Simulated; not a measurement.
# NaH4: what a guessed cell relaxes into, part 2 of 3

Aim: relax a trial structure of NaH4 and see where it ends.

DFT PBE, scalar-relativistic, plane waves, PAW. Earlier steps stand in the parts before.

## (3) Rough relaxation on the coarse mesh

Contents of input.yaml:

```yaml
crystal:
  lattice:
    - [2.46167551, -2.45526672, 0.0]
    - [2.46167551, 2.45526672, 0.0]
    - [-2.43075337, 0.0, 4.26055488]
  atoms:
    - { symbol: Na, position: [0.0, 0.0, 0.0] }
    - { symbol: H, position: [0.39390764, 0.39390764, 0.76930743] }
    - { symbol: H, position: [0.60609236, 0.60609236, 0.23069257] }
    - { symbol: H, position: [0.75814139, 0.24185861, 0.5] }
    - { symbol: H, position: [0.24185861, 0.75814139, 0.5] }
basis:
  ecutwfc: 420
kpoints:
  mp_grid: { grid: [6, 6, 4] }
hamiltonian:
  xc: pbe
scf:
  occupations: { method: gaussian, width: 0.1 }
  lower_state_search: "off"
output:
  forces: true
  stress: true
  eigenvalues: true
relax:
  adjacent_minimum: "off"
  f_tol: 0.04
  max_steps: 70
  cell: { stress_tol: 0.4 }
```

The run is started by

```console
$ dft run input.yaml --threads 1 --pin off --max-ram 2048MiB --backend cpu --events-out ev --progress --plain --runs-dir out
```

Log:

```text
Warning: RAYON_NUM_THREADS=1 ignored (pool sized by the plan → 1); use --threads N
Engine: dft, x86_64-unknown-linux-gnu
[... 4 set-up lines as earlier in the session ...]
  parameter kappa = 0.804
  parameter beta = 0.06672455060314922
  exchange = pbe_x(kappa = kappa, mu = beta*pi^2/3)
  correlation = pbe_c(beta = beta)
Crystal: 5 atoms, lattice volume = 51.502 Å³
Basis set: ecut = 420 eV, 1015 PW (Γ), exchange–correlation on 48×48×72 points (8 copies of the dense FFT grid, shifted against one another)
Bands: 12, of which v1, the nominal top of the filled ones, is band 7 counted from 1 (6 counted from 0)
[... 2 set-up lines as earlier in the session ...]
k-points: 47 of 144
Non-local potential: Na, projectors of the file, l = 0: 3, l = 1: 2, l = 2: 1
Non-local potential: H, projectors of the file, l = 0: 2, l = 1: 1
PAW form: soft (Blöchl's): semilocal exchange-correlation on the pseudo side does not see the compensation charge
PAW one-centre angular grid: Na, 110 points (default); XC on 64 Gauss nodes
PAW one-centre angular grid: H, 110 points (default); XC on 64 Gauss nodes
Initial density: superposition of atomic densities (neutral atoms: chi_scale 0, normalization atom), corrected by the library's trained network
Initial wavefunctions: pseudopotential atomic-orbital guess
Functional: x = pbe(κ = 0.804, μ = 0.2195149727645171), c = pbe(β = 0.06672455060314922)
SCF iter   1: F=—  HF=-1545.203964 eV  |F-HF|=—  |Δ(HF+E_count)|=         —  Δρ=3.00e-3  dr2=3.75e-3  ethr=1.77e-3  ⟨swp⟩=4.6  Hψ=2889  notcnv=0
preconditioner: auto → Kerker (q_TF=auto, 2.169 Å⁻¹)  [metal: Δε(μ)=0.060 eV  Ē_g=9.224 eV  σ=0.100 eV  W_gap=0.32  n_scr=10 (ndim 8)  ℏωp=11.6 eV  f_vac=0.000  D(μ)=1.47/eV (n_scr^D=10)]
SCF iter   2: F=—  HF=-1545.204699 eV  |F-HF|=—  |Δ(HF+E_count)|=   7.35e-4  Δρ=1.57e-3  dr2=1.06e-3  ethr=2.88e-5  ⟨swp⟩=1.0  Hψ=940  notcnv=0
SCF iter   3: F=—  HF=-1545.205332 eV  |F-HF|=—  |Δ(HF+E_count)|=   6.33e-4  Δρ=4.12e-4  dr2=7.62e-5  ethr=8.18e-6  ⟨swp⟩=1.2  Hψ=540  notcnv=0
SCF iter   4: F=—  HF=-1545.205315 eV  |F-HF|=—  |Δ(HF+E_count)|=   1.64e-5  Δρ=1.10e-4  dr2=8.26e-6  ethr=5.86e-7  ⟨swp⟩=1.9  Hψ=623  notcnv=0
SCF iter   5: F=—  HF=-1545.205320 eV  |F-HF|=—  |Δ(HF+E_count)|=   4.08e-6  Δρ=4.71e-5  dr2=1.35e-6  ethr=6.36e-8  ⟨swp⟩=2.0  Hψ=760  notcnv=0
SCF iter   6: F=-1545.205320 eV  HF=-1545.205320 eV  |F-HF|=2.47e-8  |Δ(HF+E_count)|=   3.41e-7  Δρ=8.60e-6  dr2=4.87e-8  ethr=7.69e-10  ⟨swp⟩=5.1  Hψ=2483  notcnv=0
SCF 1 converged in 6 iterations: F = -1545.205320 eV  dr2 = 4.87e-8
relax step   1: F+E_penalty+E_count = -1545.20531988 eV  Δ(F+E_penalty+E_count) = +0.000e0 eV  max|allowed force component| = 7.975e-2 eV/Å  Δτ_max = 0.0000 Å  P = -9.701 GPa  Ω = 51.502 Å³  (6 SCF iters, dr2 threshold 1.00e-7 eV, accepted)
Crystal: 5 atoms, lattice volume = 46.958 Å³
Basis set: ecut = 420 eV, 909 PW (Γ), exchange–correlation on 48×48×72 points (8 copies of the dense FFT grid, shifted against one another)
Initial density: handed on by an earlier stage of this run
Initial wavefunctions: those handed on with the density
iter 1 solved again at ethr=4.31e-5 eV; its pass at ethr=3.10e-3 eV (dr2=5.61e-3 eV) is discarded
SCF iter   1: F=—  HF=-1545.538261 eV  |F-HF|=—  |Δ(HF+E_count)|=         —  Δρ=3.57e-3  dr2=5.62e-3  ethr=4.31e-5  ⟨swp⟩=1.0  Hψ=4079  notcnv=0
preconditioner: auto → none  [insulator: Δε(μ)=0.118 eV  Ē_g=9.779 eV  σ=0.100 eV  W_gap=0.59  n_scr=10 (ndim 8)  ℏωp=12.1 eV  f_vac=0.000  D(μ)=0.88/eV (n_scr^D=2)  ε∞_Penn≈2.5]
SCF iter   2: F=—  HF=-1545.537495 eV  |F-HF|=—  |Δ(HF+E_count)|=   7.67e-4  Δρ=1.83e-3  dr2=1.37e-3  ethr=4.31e-5  ⟨swp⟩=1.0  Hψ=564  notcnv=0
SCF iter   3: F=—  HF=-1545.537278 eV  |F-HF|=—  |Δ(HF+E_count)|=   2.17e-4  Δρ=1.36e-4  dr2=3.86e-6  ethr=1.05e-5  ⟨swp⟩=1.1  Hψ=572  notcnv=0
SCF iter   4: F=—  HF=-1545.537277 eV  |F-HF|=—  |Δ(HF+E_count)|=   1.06e-6  Δρ=2.51e-5  dr2=1.20e-7  ethr=2.97e-8  ⟨swp⟩=2.0  Hψ=685  notcnv=0
iter 5 did not close the SCF: its close was put off for the readings that it lacked (scf_convergence_deferred on its scf_iter line)
SCF iter   5: F=-1545.537277 eV  HF=-1545.537277 eV  |F-HF|=1.02e-8  |Δ(HF+E_count)|=   2.56e-7  Δρ=6.75e-6  dr2=9.41e-9  ethr=9.26e-10  ⟨swp⟩=2.0  Hψ=869  notcnv=0
SCF iter   6: F=-1545.537277 eV  HF=-1545.537277 eV  |F-HF|=1.06e-10  |Δ(HF+E_count)|=   4.39e-9  Δρ=1.00e-6  dr2=3.01e-10  ethr=7.24e-11  ⟨swp⟩=2.0  Hψ=1606  notcnv=0
SCF 2 converged in 6 iterations: F = -1545.537277 eV  dr2 = 3.01e-10
relax step   2: F+E_penalty+E_count = -1545.53727681 eV  Δ(F+E_penalty+E_count) = -3.320e-1 eV  max|allowed force component| = 2.609e-1 eV/Å  Δτ_max = 0.0115 Å  P = -9.268 GPa  Ω = 46.958 Å³  energy of the carried Pulay correction = +3.809e-3 eV  (6 SCF iters, dr2 threshold 5.00e-7 eV, accepted)
Crystal: 5 atoms, lattice volume = 43.244 Å³
Basis set: ecut = 420 eV, 853 PW (Γ), exchange–correlation on 48×48×72 points (8 copies of the dense FFT grid, shifted against one another)
iter 1 solved again at ethr=6.63e-5 eV; its pass at ethr=3.10e-3 eV (dr2=8.62e-3 eV) is discarded
SCF iter   1: F=—  HF=-1545.865788 eV  |F-HF|=—  |Δ(HF+E_count)|=         —  Δρ=4.76e-3  dr2=8.64e-3  ethr=6.63e-5  ⟨swp⟩=1.0  Hψ=4081  notcnv=0
preconditioner: auto → Kerker (q_TF=auto, 2.233 Å⁻¹)  [metal: Δε(μ)=0.089 eV  Ē_g=10.344 eV  σ=0.100 eV  W_gap=0.47  n_scr=10 (ndim 8)  ℏωp=12.6 eV  f_vac=0.000  D(μ)=0.82/eV (n_scr^D=2)]
SCF iter   2: F=—  HF=-1545.864589 eV  |F-HF|=—  |Δ(HF+E_count)|=   1.20e-3  Δρ=2.51e-3  dr2=2.52e-3  ethr=6.63e-5  ⟨swp⟩=1.0  Hψ=564  notcnv=0
SCF iter   3: F=—  HF=-1545.864335 eV  |F-HF|=—  |Δ(HF+E_count)|=   2.54e-4  Δρ=4.37e-4  dr2=9.37e-5  ethr=1.94e-5  ⟨swp⟩=1.1  Hψ=571  notcnv=0
SCF iter   4: F=—  HF=-1545.864350 eV  |F-HF|=—  |Δ(HF+E_count)|=   1.49e-5  Δρ=8.11e-5  dr2=4.29e-6  ethr=7.21e-7  ⟨swp⟩=2.0  Hψ=638  notcnv=0
SCF iter   5: F=-1545.864350 eV  HF=-1545.864350 eV  |F-HF|=1.06e-7  |Δ(HF+E_count)|=   3.74e-8  Δρ=2.08e-5  dr2=3.62e-7  ethr=3.85e-9  ⟨swp⟩=5.9  Hψ=2717  notcnv=0
SCF 3 converged in 5 iterations: F = -1545.864350 eV  dr2 = 3.62e-7
relax step   3: F+E_penalty+E_count = -1545.86435031 eV  Δ(F+E_penalty+E_count) = -3.271e-1 eV  max|allowed force component| = 6.681e-1 eV/Å  Δτ_max = 0.0515 Å  P = -8.362 GPa  Ω = 43.244 Å³  energy of the carried Pulay correction = +7.193e-3 eV  (5 SCF iters, dr2 threshold 5.00e-7 eV, accepted)
[... from here on, the SCF cycles and remarks between the steps are left out ...]
relax step   4: F+E_penalty+E_count = -1546.30236026 eV  Δ(F+E_penalty+E_count) = -4.380e-1 eV  max|allowed force component| = 1.466e0 eV/Å  Δτ_max = 0.0925 Å  P = -6.614 GPa  Ω = 39.973 Å³  energy of the carried Pulay correction = +1.040e-2 eV  (6 SCF iters, dr2 threshold 5.00e-7 eV, accepted)
relax step   5: F+E_penalty+E_count = -1547.08736550 eV  Δ(F+E_penalty+E_count) = -7.850e-1 eV  max|allowed force component| = 2.752e0 eV/Å  Δτ_max = 0.1556 Å  P = -2.490 GPa  Ω = 37.268 Å³  energy of the carried Pulay correction = +1.324e-2 eV  (7 SCF iters, dr2 threshold 5.00e-7 eV, accepted)
relax step   6: F+E_penalty+E_count = -1547.75829073 eV  Δ(F+E_penalty+E_count) = -6.709e-1 eV  max|allowed force component| = 3.994e-1 eV/Å  Δτ_max = 0.1950 Å  P = +6.135 GPa  Ω = 35.977 Å³  energy of the carried Pulay correction = +1.465e-2 eV  (7 SCF iters, dr2 threshold 5.00e-7 eV, accepted)
relax step   7: F+E_penalty+E_count = -1547.86173135 eV  Δ(F+E_penalty+E_count) = -1.034e-1 eV  max|allowed force component| = 3.559e-1 eV/Å  Δτ_max = 0.0293 Å  P = +2.252 GPa  Ω = 40.016 Å³  energy of the carried Pulay correction = +1.036e-2 eV  (6 SCF iters, dr2 threshold 5.00e-7 eV, accepted)
relax step   8: F+E_penalty+E_count = -1547.74055274 eV  Δ(F+E_penalty+E_count) = +1.212e-1 eV  max|allowed force component| = 2.408e0 eV/Å  Δτ_max = 0.1209 Å  P = -2.880 GPa  Ω = 42.703 Å³  energy of the carried Pulay correction = +7.709e-3 eV  (7 SCF iters, dr2 threshold 5.00e-7 eV, rejected (line search))
relax step   9: F+E_penalty+E_count = -1547.89313878 eV  Δ(F+E_penalty+E_count) = -3.141e-2 eV  max|allowed force component| = 1.910e-1 eV/Å  Δτ_max = 0.0580 Å  P = +0.791 GPa  Ω = 41.397 Å³  energy of the carried Pulay correction = +8.978e-3 eV  (8 SCF iters, accepted)
relax step  10: F+E_penalty+E_count = -1547.95347307 eV  Δ(F+E_penalty+E_count) = -6.033e-2 eV  max|allowed force component| = 3.515e-1 eV/Å  Δτ_max = 0.0976 Å  P = +0.152 GPa  Ω = 42.747 Å³  energy of the carried Pulay correction = +7.667e-3 eV  (5 SCF iters, dr2 threshold 5.00e-7 eV, accepted)
relax step  11: F+E_penalty+E_count = -1548.09168258 eV  Δ(F+E_penalty+E_count) = -1.382e-1 eV  max|allowed force component| = 5.562e-1 eV/Å  Δτ_max = 0.1488 Å  P = -0.501 GPa  Ω = 44.020 Å³  energy of the carried Pulay correction = +6.464e-3 eV  (6 SCF iters, dr2 threshold 5.00e-7 eV, accepted)
relax step  12: F+E_penalty+E_count = -1548.36951726 eV  Δ(F+E_penalty+E_count) = -2.778e-1 eV  max|allowed force component| = 9.360e-1 eV/Å  Δτ_max = 0.1955 Å  P = -0.849 GPa  Ω = 45.734 Å³  energy of the carried Pulay correction = +4.895e-3 eV  (6 SCF iters, dr2 threshold 5.00e-7 eV, accepted)
relax step  13: F+E_penalty+E_count = -1548.78446337 eV  Δ(F+E_penalty+E_count) = -4.149e-1 eV  max|allowed force component| = 7.359e-1 eV/Å  Δτ_max = 0.1951 Å  P = +1.459 GPa  Ω = 46.807 Å³  energy of the carried Pulay correction = +3.941e-3 eV  (6 SCF iters, dr2 threshold 5.00e-7 eV, accepted)
relax step  14: F+E_penalty+E_count = -1547.53687787 eV  Δ(F+E_penalty+E_count) = +1.248e0 eV  max|allowed force component| = 1.429e1 eV/Å  Δτ_max = 0.1951 Å  P = +12.450 GPa  Ω = 47.911 Å³  energy of the carried Pulay correction = +2.981e-3 eV  (6 SCF iters, dr2 threshold 5.00e-7 eV, rejected (line search))
relax step  15: F+E_penalty+E_count = -1548.89967202 eV  Δ(F+E_penalty+E_count) = -1.152e-1 eV  max|allowed force component| = 8.098e-1 eV/Å  Δτ_max = 0.0966 Å  P = +0.870 GPa  Ω = 47.342 Å³  energy of the carried Pulay correction = +3.473e-3 eV  (7 SCF iters, accepted)
relax step  16: F+E_penalty+E_count = -1548.95799103 eV  Δ(F+E_penalty+E_count) = -5.832e-2 eV  max|allowed force component| = 8.894e-1 eV/Å  Δτ_max = 0.0971 Å  P = -0.180 GPa  Ω = 48.602 Å³  energy of the carried Pulay correction = +2.391e-3 eV  (6 SCF iters, dr2 threshold 5.00e-7 eV, accepted)
relax step  17: F+E_penalty+E_count = -1549.03127897 eV  Δ(F+E_penalty+E_count) = -7.329e-2 eV  max|allowed force component| = 4.925e-1 eV/Å  Δτ_max = 0.0496 Å  P = +0.008 GPa  Ω = 52.039 Å³  energy of the carried Pulay correction = -4.276e-4 eV  (5 SCF iters, dr2 threshold 5.00e-7 eV, accepted)
relax step  18: F+E_penalty+E_count = -1549.06966992 eV  Δ(F+E_penalty+E_count) = -3.839e-2 eV  max|allowed force component| = 2.040e-1 eV/Å  Δτ_max = 0.0440 Å  P = +0.116 GPa  Ω = 54.855 Å³  energy of the carried Pulay correction = -2.601e-3 eV  (5 SCF iters, dr2 threshold 5.00e-7 eV, accepted)
relax step  19: F+E_penalty+E_count = -1549.07532870 eV  Δ(F+E_penalty+E_count) = -5.659e-3 eV  max|allowed force component| = 3.285e-1 eV/Å  Δτ_max = 0.0250 Å  P = +0.593 GPa  Ω = 55.883 Å³  energy of the carried Pulay correction = -3.366e-3 eV  (5 SCF iters, dr2 threshold 5.00e-7 eV, accepted)
relax step  20: F+E_penalty+E_count = -1549.07461870 eV  Δ(F+E_penalty+E_count) = +7.100e-4 eV  max|allowed force component| = 3.000e-1 eV/Å  Δτ_max = 0.0487 Å  P = -0.460 GPa  Ω = 56.001 Å³  energy of the carried Pulay correction = -3.453e-3 eV  (6 SCF iters, dr2 threshold 5.00e-7 eV, rejected (line search))
relax step  21: F+E_penalty+E_count = -1549.08174422 eV  Δ(F+E_penalty+E_count) = -6.416e-3 eV  max|allowed force component| = 4.971e-2 eV/Å  Δτ_max = 0.0110 Å  P = +0.064 GPa  Ω = 56.018 Å³  energy of the carried Pulay correction = -3.466e-3 eV  (7 SCF iters, accepted)
relax step  22: F+E_penalty+E_count = -1549.08232461 eV  Δ(F+E_penalty+E_count) = -5.804e-4 eV  max|allowed force component| = 1.537e-2 eV/Å  Δτ_max = 0.0035 Å  P = -0.014 GPa  Ω = 55.948 Å³  energy of the carried Pulay correction = -3.414e-3 eV  (4 SCF iters, dr2 threshold 1.54e-7 eV, accepted)
relax step  23: F+E_penalty+E_count = -1549.11702693 eV  Δ(F+E_penalty+E_count) = -3.470e-2 eV  max|allowed force component| = 1.196e-2 eV/Å  Δτ_max = 0.0000 Å  P = +0.554 GPa  Ω = 55.948 Å³  stress off target by 1.47e0 GPa  SCF on the basis re-selected at this cell (its energy is not comparable with the rows above)  (6 SCF iters)
relax step  24: F+E_penalty+E_count = -1549.12856438 eV  Δ(F+E_penalty+E_count) = -1.154e-2 eV  max|allowed force component| = 6.226e-2 eV/Å  Δτ_max = 0.0122 Å  P = +0.408 GPa  Ω = 57.773 Å³  energy of the carried Pulay correction = -1.977e-3 eV  (5 SCF iters, dr2 threshold 5.00e-7 eV, accepted)
relax step  25: F+E_penalty+E_count = -1549.13870794 eV  Δ(F+E_penalty+E_count) = -1.014e-2 eV  max|allowed force component| = 3.674e-2 eV/Å  Δτ_max = 0.0076 Å  P = +0.201 GPa  Ω = 59.687 Å³  energy of the carried Pulay correction = -4.378e-3 eV  (5 SCF iters, dr2 threshold 5.00e-7 eV, accepted)
relax step  26: F+E_penalty+E_count = -1549.14219246 eV  Δ(F+E_penalty+E_count) = -3.485e-3 eV  max|allowed force component| = 3.548e-2 eV/Å  Δτ_max = 0.0161 Å  P = +0.098 GPa  Ω = 61.196 Å³  energy of the carried Pulay correction = -6.532e-3 eV  (5 SCF iters, dr2 threshold 5.00e-7 eV, accepted)
relax step  27: F+E_penalty+E_count = -1549.14207645 eV  Δ(F+E_penalty+E_count) = +1.160e-4 eV  max|allowed force component| = 6.408e-3 eV/Å  Δτ_max = 0.0010 Å  P = -0.032 GPa  Ω = 61.664 Å³  energy of the carried Pulay correction = -7.238e-3 eV  (6 SCF iters, accepted)
Basis set: ecut = 420 eV, 1203 PW (Γ), exchange–correlation on 60×60×72 points (8 copies of the dense FFT grid, shifted against one another)
iter 1 solved again at ethr=3.02e-7 eV; its pass at ethr=3.10e-3 eV (dr2=3.93e-5 eV) is discarded
SCF iter   1: F=—  HF=-1549.147538 eV  |F-HF|=—  |Δ(HF+E_count)|=         —  Δρ=8.70e-4  dr2=3.14e-5  ethr=3.02e-7  ⟨swp⟩=3.0  Hψ=4301  notcnv=0
preconditioner: auto → Kerker (q_TF=auto, 2.105 Å⁻¹)  [metal: Δε(μ)=0.023 eV  Ē_g=11.349 eV  σ=0.100 eV  W_gap=0.13  n_scr=12 (ndim 8)  ℏωp=10.6 eV  f_vac=0.000  D(μ)=1.77/eV (n_scr^D=12)]
SCF iter   2: F=—  HF=-1549.152175 eV  |F-HF|=—  |Δ(HF+E_count)|=   4.64e-3  Δρ=4.50e-4  dr2=8.14e-6  ethr=2.41e-7  ⟨swp⟩=2.6  Hψ=769  notcnv=0
SCF iter   3: F=—  HF=-1549.153658 eV  |F-HF|=—  |Δ(HF+E_count)|=   1.48e-3  Δρ=2.61e-5  dr2=6.37e-8  ethr=6.26e-8  ⟨swp⟩=2.0  Hψ=826  notcnv=0
SCF iter   4: F=—  HF=-1549.153658 eV  |F-HF|=—  |Δ(HF+E_count)|=   8.25e-7  Δρ=4.99e-6  dr2=5.73e-9  ethr=2.46e-11  ⟨swp⟩=6.3  Hψ=2656  notcnv=0
SCF iter   5: F=-1549.153659 eV  HF=-1549.153659 eV  |F-HF|=2.39e-9  |Δ(HF+E_count)|=   1.93e-7  Δρ=1.10e-6  dr2=9.20e-10  ethr=2.46e-11  ⟨swp⟩=4.3  Hψ=1472  notcnv=0
SCF 28 converged in 5 iterations: F = -1549.153659 eV  dr2 = 9.20e-10
relax step  28: F+E_penalty+E_count = -1549.15365853 eV  Δ(F+E_penalty+E_count) = -1.158e-2 eV  max|allowed force component| = 6.066e-3 eV/Å  Δτ_max = 0.0000 Å  P = +0.015 GPa  Ω = 61.664 Å³  stress off target by 2.49e-1 GPa  SCF on the basis re-selected at this cell (its energy is not comparable with the rows above)  (5 SCF iters)
basis re-selected at this cell: Δ(F+E_penalty+E_count) = -1.158e-2 eV, ΔP = +0.047 GPa vs the last step (what re-selecting the basis moved, of the pressure what is left beyond the Pulay correction that the steps carried, after the strain that the cell walked since its last selection, with what the two solves' SCF thresholds leave and, on support functions, any second-order correction that the steps lacked; it is no measure of the basis error at this ecutwfc). The dense FFT grid was sized anew with the basis: this SCF ran on 30×30×36 points, the steps before it on 27×27×36, so part of this shift can come from that change (see relax.cell in the input reference). This SCF's stress stands 2.49e-1 GPa from its target on what of the cell is left free (relax.cell.stress_tol is 4.00e-1 GPa) and its largest allowed force component is 6.07e-3 eV/Å (relax.f_tol is 4.00e-2 eV/Å): within both
SCF converged after 5 iterations
Free energy (F): -1549.153659 eV
Harris-Foulkes:  -1549.153659 eV  (|F-HF|=2.39e-9)
Internal energy: -1549.144795 eV  (E = F + TS)
E sigma→0 (E₀):  -1549.149227 eV
Entropy (-TS):   -0.008863 eV (-1.773 meV/atom)
Fermi energy:    1.640829 eV
--- Per-component energies (eV) ---
  E_band       = -274.065428
  E_kinetic    = 173.982738
  E_local      = -1550.008918  (includes V_loc(G=0)·N_el)
  E_nonlocal   = 121.317745
  E_hartree    = 559.096272
  E_xc         = -73.794499
  E_vxc        = -94.936807  (∫ρ·V_xc dr)
  E_paw        = -265.301694  (= ΣΔE_a)
  E_vpaw       = -42.608260  (= ΣTr[D̂ρ^β])
  E_aug_tail   = -0.004920  (compensation charges beyond the density's cutoff)
  E_ewald      = -514.431519
  E_smearing   = -0.008863  (= −TS)
  E_closure    = -0.000000  (closes the sum)
  Σ components = -1549.153659   (vs F -1549.153659, Δ=0.00e0)
--- Forces (eV/Å), atoms counted from 1 ---
  atom   1  Na     0.00000000     0.00000000     0.00000000
  atom   2  H     -0.00391934    -0.00000000    -0.00366261
  atom   3  H      0.00391934     0.00000000     0.00366261
  atom   4  H      0.00000000    -0.00606555     0.00000000
  atom   5  H      0.00000000     0.00606555    -0.00000000
  max |Σ_I F_I| component: 0.00e0 eV/Å
--- Stress (GPa, compression-positive) ---
        0.247310      -0.000000      -0.026898
       -0.000000      -0.100647       0.000000
       -0.026898       0.000000      -0.101329
  P = ⅓ Tr σ = 0.0151 GPa (0.151 kbar)
--- Band table (eV; the first three rows and the last of 47) ---
  k-point 0: bands = ["-52.1306", "-24.0525", "-24.0515", "-24.0300", "-8.3346", "-5.0339", "3.2285", "5.7850", "5.8250", "7.9461", "8.3812", "8.5323"]
  k-point 1: bands = ["-52.1305", "-24.0533", "-24.0530", "-24.0315", "-7.8979", "-5.5764", "2.6848", "4.8363", "5.0730", "6.6758", "7.9712", "8.9335"]
  k-point 2: bands = ["-52.1305", "-24.0547", "-24.0542", "-24.0328", "-6.8148", "-6.7604", "2.5782", "3.6486", "4.2716", "5.9426", "9.6499", "10.2704"]
  k-point 46: bands = ["-52.1304", "-24.0559", "-24.0550", "-24.0326", "-6.7657", "-6.7029", "2.4891", "3.6487", "4.0852", "5.6328", "9.5817", "9.8818"]
--- Relaxed structure (26 steps of the walk, 23 accepted, 2 SCFs on fresh bases) ---
  F+E_penalty+E_count = -1549.15365853 eV   max|allowed force component| = 6.066e-3 eV/Å   (the final SCF, on the basis selected at the relaxed cell)
  cell:  # Å, volume = 61.6639 Å³
    - [3.3797315586740253, -2.5946964517763886, -0.13616892811099243]
    - [3.3797315586740253, 2.5946964517763886, -0.1361689281109925]
    - [-3.5729522560468983, 8.841145760504669e-17, 3.6598202250444114]
  atoms:
    - { symbol: Na, position: [-3.3571867743217387e-19, -1.2155129212445068e-19, -4.98769835836873e-19] }
    - { symbol: H, position: [0.502541911492596, 0.502541911492596, 0.9245949981345318] }
    - { symbol: H, position: [0.4974580885074042, 0.4974580885074042, 0.07540500186546828] }
    - { symbol: H, position: [0.9236910291806741, 0.07630897081932592, 0.49999999999999994] }
    - { symbol: H, position: [0.07630897081932592, 0.9236910291806741, 0.49999999999999994] }
```

Run time: 27 s. Hardware: 1 thread of Intel Xeon 6975P-C (Granite Rapids), shared host; peak memory 0.4 GiB.

Step by step:

| step | energy from step 1 (eV/cell) | largest force component (eV/Å) | pressure (GPa) | volume (Å³) |
| --- | --- | --- | --- | --- |
| 1 | 0.0000 | 0.0798 | -9.70 | 51.50 |
| 2 | -0.3320 | 0.2610 | -9.27 | 46.96 |
| 3 | -0.6590 | 0.6681 | -8.36 | 43.24 |
| 4 | -1.0970 | 1.4656 | -6.61 | 39.97 |
| 5 | -1.8820 | 2.7517 | -2.49 | 37.27 |
| 6 | -2.5530 | 0.3994 | 6.14 | 35.98 |
| 7 | -2.6564 | 0.3559 | 2.25 | 40.02 |
| 8 | -2.5352 | 2.4085 | -2.88 | 42.70 |
| 9 | -2.6878 | 0.1910 | 0.79 | 41.40 |
| 10 | -2.7482 | 0.3515 | 0.15 | 42.75 |
| 11 | -2.8864 | 0.5562 | -0.50 | 44.02 |
| 12 | -3.1642 | 0.9360 | -0.85 | 45.73 |
| 13 | -3.5791 | 0.7359 | 1.46 | 46.81 |
| 14 | -2.3316 | 14.2853 | 12.45 | 47.91 |
| 15 | -3.6944 | 0.8098 | 0.87 | 47.34 |
| 16 | -3.7527 | 0.8894 | -0.18 | 48.60 |
| 17 | -3.8260 | 0.4925 | 0.01 | 52.04 |
| 18 | -3.8644 | 0.2040 | 0.12 | 54.85 |
| 19 | -3.8700 | 0.3285 | 0.59 | 55.88 |
| 20 | -3.8693 | 0.3000 | -0.46 | 56.00 |
| 21 | -3.8764 | 0.0497 | 0.06 | 56.02 |
| 22 | -3.8770 | 0.0154 | -0.01 | 55.95 |
| 23 | -3.9117 | 0.0120 | 0.55 | 55.95 |
| 24 | -3.9232 | 0.0623 | 0.41 | 57.77 |
| 25 | -3.9334 | 0.0367 | 0.20 | 59.69 |
| 26 | -3.9369 | 0.0355 | 0.10 | 61.20 |
| 27 | -3.9368 | 0.0064 | -0.03 | 61.66 |
| 28 | -3.9483 | 0.0061 | 0.02 | 61.66 |

Step 1 is the start. Steps 23, 28 each repeat the geometry before them on a plane-wave basis chosen anew, so the energy can jump there without any move. Steps 8, 14, 20 were tried and not accepted.

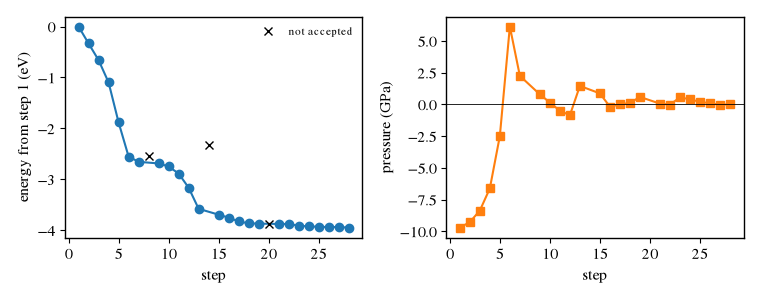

Energy and pressure along the relaxation.

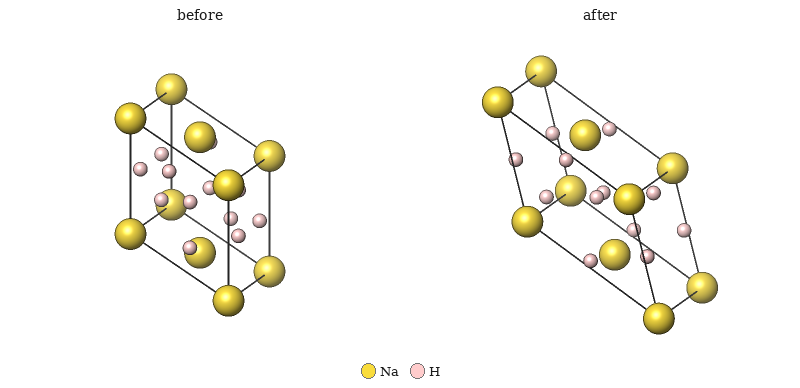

The structure before (left) and after (right) the relaxation, drawn at the same scale.

Lengths and angles in the start's conventional setting:

|  | before | after | change |
| --- | --- | --- | --- |
| a (Å) | 4.923 | 6.765 | +37.4 % |
| b (Å) | 4.911 | 5.189 | +5.7 % |
| c (Å) | 4.905 | 5.115 | +4.3 % |
| β (°) | 119.71 | 136.62 | +14.1 % |
| volume (Å³/atom) | 10.30 | 12.33 | +19.7 % |
| shortest distance (Å) | 1.967 | 0.792 | -59.7 % |
| space group (0.01 Å) | C2/m | C2/m | same |

Forces and stress were held to the start's 4 operations: a distortion of lower symmetry was not tested.

(Continued in part 3 of 3.)
